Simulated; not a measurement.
# Run report: BaTiO3, geometry relaxation

BaTiO3 (10 atoms in the cell), computed with DFT PBE+U, scalar-relativistic, plane waves, PAW, Ueff = 4 eV on Ti d, no spin polarisation.

The structure derives from a Materials Project entry. It belongs to a series of runs on one base structure; here: 0 of 6 O sites taken by S, cell and atoms relaxed.

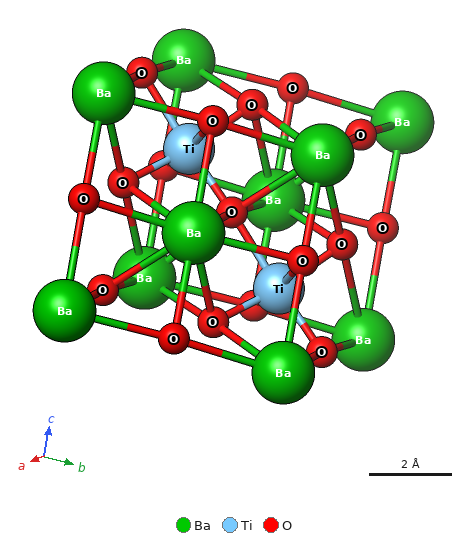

The structure as given in the input (ball-and-stick view of the cell of the calculation, seen slightly off an axis). An atom can appear more than once, as a periodic image.

Results in brief

| quantity | value |
| --- | --- |
| outcome | converged |
| space group (tolerance 0.01 Å) | Amm2 (38) |
| electrons treated | 80 |
| free energy | −20312.2623 eV |
| Fermi energy | 11.237 eV |
| gap on the k-point mesh | 2.52 eV |
| pressure | 0.01 GPa |
| final volume | 132.97 Å³ |
| largest force (length of the vector) at the end | 0.002 eV/Å |
| final cell | a = 5.714 Å, b = 5.714 Å, c = 5.714 Å, α = 90.94°, β = 119.30°, γ = 119.62° |
| hardware | 2 threads of Arm Neoverse V1, 24 GiB of memory available, shared host |
| wall time | 95 s (CPU time 3.1 min) |
| peak memory | 1 GiB |

The input
```yaml
crystal:
  lattice:
    - [4.0071819342, -2.8735950341, -2.8869812437]
    - [-4.0071819342, -2.8735950341, 2.8869812437]
    - [-4.0071819342, 2.8735950341, -2.8869812437]
  atoms:
    - { symbol: Ba, position: [0.9951708195, 0.0, 0.9951708195] }
    - { symbol: Ba, position: [0.9951708195, 0.5, 0.4951708195] }
    - { symbol: Ti, position: [0.4833404895, 0.25, 0.7333404895] }
    - { symbol: Ti, position: [0.4833404895, 0.75, 0.2333404895] }
    - { symbol: O, position: [0.0203293535, 0.005423183, 0.5149061705] }
    - { symbol: O, position: [0.0203293535, 0.505423183, 0.0149061705] }
    - { symbol: O, position: [0.5094829875, 0.494576817, 0.5149061705] }
    - { symbol: O, position: [0.5094829875, 0.994576817, 0.0149061705] }
    - { symbol: O, position: [0.51177635, 0.0, 0.51177635] }
    - { symbol: O, position: [0.51177635, 0.5, 0.01177635] }
basis:
  ecutwfc: 420
kpoints:
  mp_grid: { grid: [8, 8, 8] }
hamiltonian:
  xc: pbe
  hubbard: { sites: [{ species: Ti, l: d, u_eff: 4.0 }] }
scf:
  occupations: { method: gaussian, width: 0.01 }
output:
  forces: true
  stress: true
  eigenvalues: true
relax:
  adjacent_minimum: "off"
  f_tol: 0.015
  max_steps: 60
  cell: { stress_tol: 0.15 }
```

Launch command:
```bash
dft run input.yaml --threads 2 --pin off --max-ram 5120MiB --backend cpu --events-out ev --progress --plain --runs-dir out
```

The program's output
```
Ba: projections on atomic orbitals take those of the free atom [Kr 4d10] 5s2 5p6 6s2, of charge +0.00 (hamiltonian.pseudopotentials.projection_atoms); the dataset's partial waves leave at most 9.7e-6 of an orbital's norm unspanned inside its sphere
Ti: projections on atomic orbitals take those of the free atom [Ne] 3s2 3p6 3d2 4s2, of charge +0.00 (hamiltonian.pseudopotentials.projection_atoms); the dataset's partial waves leave at most 4.1e-7 of an orbital's norm unspanned inside its sphere
O: projections on atomic orbitals take those of the free atom [He] 2s2 2p4, of charge +0.00 (hamiltonian.pseudopotentials.projection_atoms); the dataset's partial waves leave at most 1.9e-8 of an orbital's norm unspanned inside its sphere
Engine: dft, aarch64-unknown-linux-gnu
Pseudopotentials: kind: paw
Pseudopotential: Ba, paw, valence charge 10, recommended cutoff 420 eV (normal), Ba.paw
Pseudopotential: Ti, paw, valence charge 12, recommended cutoff 420 eV (normal), Ti.paw
Pseudopotential: O, paw, valence charge 6, recommended cutoff 420 eV (normal), O.paw
Functional definition: PBE
  parameter kappa = 0.804
  parameter beta = 0.06672455060314922
  exchange = pbe_x(kappa = kappa, mu = beta*pi^2/3)
  correlation = pbe_c(beta = beta)
Crystal: 10 atoms, lattice volume = 132.975 Å³
Basis set: ecut = 420 eV, 2661 PW (Γ), exchange–correlation on 80×80×80 points (8 copies of the dense FFT grid, shifted against one another)
Bands: 50, of which v1, the nominal top of the filled ones, is band 40 counted from 1 (39 counted from 0)
Symmetry: 8 space group operations
Space group: Amm2 (ITA 38), of the structure as read, at distance tolerance 5.1e-5 Å
k-points: 95 of 512 (time reversal used)
Non-local potential: Ba, projectors of the file, l = 0: 3, l = 1: 2, l = 2: 2, l = 3: 2
Non-local potential: Ti, projectors of the file, l = 0: 3, l = 1: 2, l = 2: 3, l = 3: 1
Non-local potential: O, projectors of the file, l = 0: 2, l = 1: 2, l = 2: 1
PAW form: soft (Blöchl's): semilocal exchange-correlation on the pseudo side does not see the compensation charge
PAW one-centre angular grid: Ba, 194 points (default); XC on 64 Gauss nodes
PAW one-centre angular grid: Ti, 590 points (default); XC on 64 Gauss nodes
PAW one-centre angular grid: O, 110 points (default); XC on 64 Gauss nodes
Initial density: superposition of atomic densities (chi_scale 0.1, normalization cell, long waves of neutral atoms under a Hubbard term (reshape's long-wave potential 0.00 eV rms, cloud 2.81 Å wide))
Initial wavefunctions: pseudopotential atomic-orbital guess
Functional: x = pbe(κ = 0.804, μ = 0.2195149727645171), c = pbe(β = 0.06672455060314922)
SCF iter   1: F=—  HF=-20313.661531 eV  |F-HF|=—  |Δ(HF+E_count)|=         —  Δρ=5.89e-2  dr2=6.65e0  ethr=3.10e-3  ⟨swp⟩=7.1  Hψ=21377  notcnv=0  defer=3
preconditioner: auto → Resta (q_TF=auto, 2.507 Å⁻¹)  ε∞=5.3  [insulator: Δε(μ)=3.561 eV  Ē_g=12.024 eV  σ=0.010 eV  W_gap=1.00  n_scr=26 (ndim 8)  ℏωp=24.9 eV  f_vac=0.000  D(μ)=0.00/eV (n_scr^D=0)  ε∞_Penn≈5.3]
SCF iter   2: F=—  HF=-20312.421924 eV  |F-HF|=—  |Δ(HF+E_count)|=    1.24e0  Δρ=3.15e-2  dr2=1.25e0  ethr=3.10e-3  ⟨swp⟩=3.5  Hψ=11339  notcnv=0  defer=263
SCF iter   3: F=—  HF=-20312.288122 eV  |F-HF|=—  |Δ(HF+E_count)|=   1.34e-1  Δρ=1.50e-2  dr2=3.87e-1  ethr=1.56e-3  ⟨swp⟩=2.5  Hψ=7407  notcnv=0  defer=264
SCF iter   4: F=—  HF=-20312.260283 eV  |F-HF|=—  |Δ(HF+E_count)|=   2.78e-2  Δρ=7.14e-3  dr2=6.29e-2  ethr=4.84e-4  ⟨swp⟩=3.1  Hψ=8275  notcnv=0  defer=263
SCF iter   5: F=—  HF=-20312.260746 eV  |F-HF|=—  |Δ(HF+E_count)|=   4.63e-4  Δρ=1.66e-3  dr2=3.46e-3  ethr=7.86e-5  ⟨swp⟩=3.9  Hψ=8829  notcnv=0  defer=214
SCF iter   6: F=—  HF=-20312.262212 eV  |F-HF|=—  |Δ(HF+E_count)|=   1.47e-3  Δρ=6.25e-4  dr2=4.23e-4  ethr=4.32e-6  ⟨swp⟩=2.1  Hψ=9009  notcnv=0  defer=214
SCF iter   7: F=—  HF=-20312.262290 eV  |F-HF|=—  |Δ(HF+E_count)|=   7.87e-5  Δρ=2.83e-4  dr2=9.83e-5  ethr=5.28e-7  ⟨swp⟩=2.0  Hψ=7632  notcnv=0  defer=214
SCF iter   8: F=—  HF=-20312.262297 eV  |F-HF|=—  |Δ(HF+E_count)|=   6.54e-6  Δρ=5.12e-5  dr2=2.57e-6  ethr=1.23e-7  ⟨swp⟩=2.0  Hψ=6715  notcnv=0  defer=214
SCF iter   9: F=—  HF=-20312.262301 eV  |F-HF|=—  |Δ(HF+E_count)|=   3.47e-6  Δρ=1.38e-5  dr2=3.68e-7  ethr=3.21e-9  ⟨swp⟩=2.0  Hψ=8237  notcnv=0  defer=214
SCF iter  10: F=-20312.262301 eV  HF=-20312.262301 eV  |F-HF|=9.31e-10  |Δ(HF+E_count)|=   1.38e-7  Δρ=2.31e-6  dr2=7.66e-9  ethr=1.25e-10  ⟨swp⟩=13.9  Hψ=23595  notcnv=0
SCF 1 converged in 10 iterations: F = -20312.262301 eV  dr2 = 7.66e-9
  greatest PAW one-centre occupation: 0.999 electrons in one spin orbital (limit 2), on the Ti atom at site 3 (counted from 0), in its partial waves of l = 0
relax step   1: F+E_penalty+E_count = -20312.26230064 eV  Δ(F+E_penalty+E_count) = +0.000e0 eV  max|allowed force component| = 1.974e-3 eV/Å  Δτ_max = 0.0000 Å  P = +0.012 GPa  Ω = 132.975 Å³  (10 SCF iters, dr2 threshold 1.00e-7 eV, accepted)
Initial density: handed on by an earlier stage of this run
Initial wavefunctions: pseudopotential atomic-orbital guess (no wavefunctions were taken with the density)
iter 1 solved again at ethr=8.44e-8 eV; its pass at ethr=3.10e-3 eV (dr2=6.75e-5 eV) is discarded
SCF iter   1: F=—  HF=-20312.262297 eV  |F-HF|=—  |Δ(HF+E_count)|=         —  Δρ=2.25e-6  dr2=6.56e-9  ethr=8.44e-8  ⟨swp⟩=3.6  Hψ=34822  notcnv=0
eigensolver tolerance schedule: the retry pair's looser diagonalisation over-reported the residual by 10290.89 of it (diagonalisation noise at 0.39 of the residual, at the tolerance the schedule requests for it); recorded, not acted on — ethr = c·dr2/N_el stays at c = 1.0e-1
preconditioner: auto → Resta (q_TF=auto, 2.507 Å⁻¹)  ε∞=5.7  [insulator: Δε(μ)=2.521 eV  Ē_g=11.915 eV  σ=0.010 eV  W_gap=1.00  n_scr=26 (ndim 8)  ℏωp=25.8 eV  f_vac=0.000  D(μ)=0.00/eV (n_scr^D=0)  ε∞_Penn≈5.7]
SCF iter   2: F=—  HF=-20312.262301 eV  |F-HF|=—  |Δ(HF+E_count)|=   3.79e-6  Δρ=1.23e-6  dr2=1.89e-9  ethr=8.20e-12  ⟨swp⟩=4.0  Hψ=12083  notcnv=0
SCF iter   3: F=-20312.262301 eV  HF=-20312.262301 eV  |F-HF|=7.79e-10  |Δ(HF+E_count)|=  9.09e-10  Δρ=7.42e-7  dr2=8.69e-10  ethr=1.12e-12  ⟨swp⟩=6.2  Hψ=18243  notcnv=0
SCF 2 converged in 3 iterations: F = -20312.262301 eV  dr2 = 8.69e-10
relax step   2: F+E_penalty+E_count = -20312.26230064 eV  Δ(F+E_penalty+E_count) = -3.667e-9 eV  max|allowed force component| = 1.943e-3 eV/Å  Δτ_max = 0.0000 Å  P = +0.012 GPa  Ω = 132.975 Å³  stress off target by 1.32e-2 GPa  SCF on the basis re-selected at this cell (its energy is not comparable with the rows above)  (3 SCF iters)
```

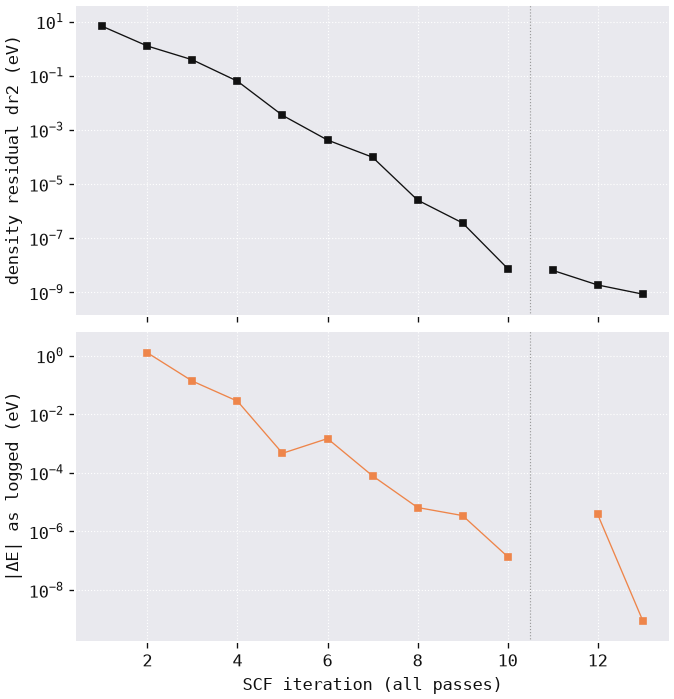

Convergence of the self-consistent field: density residual dr2 and size of the energy change against the SCF iteration. The dotted lines part the SCF passes of the relaxation: geometry steps, rejected trials and re-solves on a re-selected basis. The passes take 10 and 3 iterations.

```
basis re-selected at this cell: Δ(F+E_penalty+E_count) = -3.667e-9 eV, ΔP = +0.000 GPa vs the last step (what re-selecting the basis moved, of the pressure what is left beyond the Pulay correction that the steps carried, after the strain that the cell walked since its last selection, with what the two solves' SCF thresholds leave and, on support functions, any second-order correction that the steps lacked; it is no measure of the basis error at this ecutwfc). This SCF's stress stands 1.32e-2 GPa from its target on what of the cell is left free (relax.cell.stress_tol is 1.50e-1 GPa) and its largest allowed force component is 1.94e-3 eV/Å (relax.f_tol is 1.50e-2 eV/Å): within both
SCF converged after 3 iterations
Free energy (F): -20312.262301 eV
Harris-Foulkes:  -20312.262301 eV  (|F-HF|=7.79e-10)
Internal energy: -20312.262301 eV  (E = F + TS)
E sigma→0 (E₀):  -20312.262301 eV
Fermi energy:    11.237391 eV
--- Per-component energies (eV) ---
  E_band       = -324.870780
  E_kinetic    = 1935.444328
  E_local      = -4302.073215  (includes V_loc(G=0)·N_el)
  E_nonlocal   = 404.267825
  E_hartree    = 1669.603876
  E_xc         = -982.204829
  E_vxc        = -1091.161069  (∫ρ·V_xc dr)
  E_hubbard    = 6.746511  (on-site DFT+U / exact-exchange correction)
  E_vhub       = 4.706740  (the Hubbard potential's part of the band-sum identity)
  E_paw        = -13487.336075  (= ΣΔE_a)
  E_vpaw       = -615.277569  (= ΣTr[D̂ρ^β])
  E_aug_tail   = 0.014845  (compensation charges beyond the density's cutoff)
  E_ewald      = -5556.725568
  E_smearing   = -0.000000  (= −TS)
  E_closure    = 0.000000  (closes the sum)
  Σ components = -20312.262301   (vs F -20312.262301, Δ=0.00e0)
--- Forces (eV/Å), atoms counted from 1 ---
  atom   1  Ba    -0.00000000    -0.00000000    -0.00098948
  atom   2  Ba    -0.00000000     0.00000000    -0.00098948
  atom   3  Ti     0.00000000     0.00000000    -0.00194301
  atom   4  Ti     0.00000000     0.00000000    -0.00194301
  atom   5  O     -0.00000000    -0.00168221     0.00050297
  atom   6  O     -0.00000000    -0.00168221     0.00050297
  atom   7  O     -0.00000000     0.00168221     0.00050297
  atom   8  O     -0.00000000     0.00168221     0.00050297
  atom   9  O      0.00000000    -0.00000000     0.00192556
  atom  10  O      0.00000000     0.00000000     0.00192556
  max |Σ_I F_I| component: 1.99e-6 eV/Å
--- Stress (GPa, compression-positive) ---
        0.013219       0.000000       0.000000
        0.000000       0.011078       0.000000
        0.000000       0.000000       0.012240
  P = ⅓ Tr σ = 0.0122 GPa (0.122 kbar)
--- Band table (eV; the first three rows and the last of 95) ---
  k-point 0: bands = ["-47.6066", "-47.6047", "-23.8391", "-23.8289", "-23.8087", "-23.8017", "-23.7983", "-23.7636", "-14.8458", "-14.6218", "-6.8456", "-6.0961", "-6.0432", "-6.0325", "-6.0203", "-5.9269", "-0.6720", "-0.6031", "-0.5940", "-0.0391", "-0.0387", "-0.0083", "5.4751", "6.3447", "6.3619", "7.5715", "7.5786", "7.6171", "7.7072", "7.7322", "7.7513", "8.6779", "8.7253", "8.8679", "9.5195", "9.5418", "9.5617", "9.8254", "9.9586", "9.9770", "12.4977", "12.6446", "12.6875", "13.8907", "13.9431", "14.2235", "14.2301", "14.3238", "14.9459", "15.1386"]
  k-point 1: bands = ["-47.6065", "-47.6048", "-23.8380", "-23.8277", "-23.8099", "-23.8003", "-23.7995", "-23.7650", "-14.8348", "-14.6268", "-6.8427", "-6.0976", "-6.0865", "-6.0440", "-6.0279", "-5.9490", "-0.6144", "-0.5584", "-0.4943", "-0.0329", "-0.0215", "0.0390", "5.5633", "6.3934", "6.4066", "7.4445", "7.5313", "7.5645", "7.6031", "7.7003", "7.7396", "8.5294", "8.5958", "8.8835", "9.2436", "9.4903", "9.5612", "9.7357", "9.8617", "9.9155", "12.6153", "12.6692", "12.7714", "14.0734", "14.0881", "14.1614", "14.1868", "14.2654", "15.1553", "15.3410"]
  k-point 2: bands = ["-47.6063", "-47.6050", "-23.8348", "-23.8244", "-23.8134", "-23.8027", "-23.7962", "-23.7692", "-14.8043", "-14.6429", "-6.8225", "-6.2483", "-6.1002", "-6.0472", "-6.0445", "-5.9799", "-0.4869", "-0.4392", "-0.2164", "-0.0290", "-0.0284", "0.1893", "5.8001", "6.5299", "6.5357", "7.0823", "7.3267", "7.4094", "7.4195", "7.6859", "7.7247", "8.2168", "8.2707", "8.7179", "8.9747", "9.3442", "9.4446", "9.5098", "9.6363", "9.7731", "12.8188", "12.8856", "12.9673", "13.9892", "14.0475", "14.0975", "14.4755", "14.5238", "15.7116", "15.8791"]
  k-point 94: bands = ["-47.6051", "-47.6049", "-23.8412", "-23.8310", "-23.8069", "-23.8057", "-23.7966", "-23.7608", "-14.7380", "-14.6709", "-6.9875", "-6.3872", "-6.1856", "-6.1808", "-6.0666", "-5.8782", "-0.0468", "-0.0419", "0.1341", "0.1447", "0.2916", "0.3111", "5.7628", "6.0503", "6.2537", "6.3558", "7.2158", "7.2385", "7.5406", "7.5623", "7.8759", "8.0003", "8.1965", "8.3968", "8.5010", "8.8872", "8.9432", "9.0548", "9.1122", "9.7826", "12.7605", "13.7494", "13.7791", "13.8164", "13.8671", "13.9122", "14.0067", "14.6548", "15.4562", "17.0892"]
Occupation matrices written to [file]
--- Relaxed structure (1 steps of the walk, 1 accepted, 1 SCFs on fresh bases) ---
  F+E_penalty+E_count = -20312.26230064 eV   max|allowed force component| = 1.943e-3 eV/Å   (the final SCF, on the basis selected at the relaxed cell)
  cell:  # Å, volume = 132.9746 Å³
    - [4.0071819342, -2.8735950341, -2.8869812437]
    - [-4.0071819342, -2.8735950341, 2.8869812437]
    - [-4.0071819342, 2.8735950341, -2.8869812437]
  atoms:
    - { symbol: Ba, position: [0.9951708195, -0.0, 0.9951708195] }
    - { symbol: Ba, position: [0.9951708195, 0.5, 0.4951708195000001] }
    - { symbol: Ti, position: [0.48334048950000014, 0.25000000000000006, 0.7333404895000001] }
    - { symbol: Ti, position: [0.48334048949999997, 0.75, 0.23334048949999997] }
    - { symbol: O, position: [0.02032935349999998, 0.005423182999999998, 0.5149061705] }
    - { symbol: O, position: [0.020329353500000008, 0.505423183, 0.01490617050000001] }
    - { symbol: O, position: [0.5094829875, 0.494576817, 0.5149061705] }
    - { symbol: O, position: [0.5094829874999999, 0.9945768169999999, 0.01490617050000001] }
    - { symbol: O, position: [0.5117763500000001, -0.0, 0.5117763500000001] }
    - { symbol: O, position: [0.51177635, 0.5, 0.011776350000000007] }
```

Trajectory as extended XYZ (Å, eV, eV/Å), 2 frames, from step=1 to step=2
```
10
Lattice="4.0072 -2.8736 -2.8870 -4.0072 -2.8736 2.8870 -4.0072 2.8736 -2.8870" Properties=species:S:1:pos:R:3:forces:R:3 step=1 energy=-20312.26230 pressure_GPa=0.01
Ba    0.0000    0.0000   -5.7461    0.0000   0.0000  -0.0010
Ba    0.0000   -2.8736   -2.8591    0.0000   0.0000  -0.0010
Ti   -2.0036    0.0000   -2.7908    0.0000   0.0000  -0.0020
Ti   -2.0036   -2.8736    0.0962    0.0000   0.0000  -0.0020
O    -2.0036    1.4056   -1.5296    0.0000  -0.0017   0.0005
O    -2.0036   -1.4680    1.3574    0.0000  -0.0017   0.0005
O    -2.0036   -1.4056   -1.5296    0.0000   0.0017   0.0005
O    -2.0036   -4.2792    1.3574    0.0000   0.0017   0.0005
O     0.0000    0.0000   -2.9550    0.0000   0.0000   0.0019
O     0.0000   -2.8736   -0.0680    0.0000   0.0000   0.0019
10
Lattice="4.0072 -2.8736 -2.8870 -4.0072 -2.8736 2.8870 -4.0072 2.8736 -2.8870" Properties=species:S:1:pos:R:3:forces:R:3 step=2 energy=-20312.26230 pressure_GPa=0.01
Ba    0.0000    0.0000   -5.7461    0.0000   0.0000  -0.0010
Ba    0.0000   -2.8736   -2.8591    0.0000   0.0000  -0.0010
Ti   -2.0036    0.0000   -2.7908    0.0000   0.0000  -0.0019
Ti   -2.0036   -2.8736    0.0962    0.0000   0.0000  -0.0019
O    -2.0036    1.4056   -1.5296    0.0000  -0.0017   0.0005
O    -2.0036   -1.4680    1.3574    0.0000  -0.0017   0.0005
O    -2.0036   -1.4056   -1.5296    0.0000   0.0017   0.0005
O    -2.0036   -4.2792    1.3574    0.0000   0.0017   0.0005
O     0.0000    0.0000   -2.9550    0.0000   0.0000   0.0019
O     0.0000   -2.8736   -0.0680    0.0000   0.0000   0.0019
```
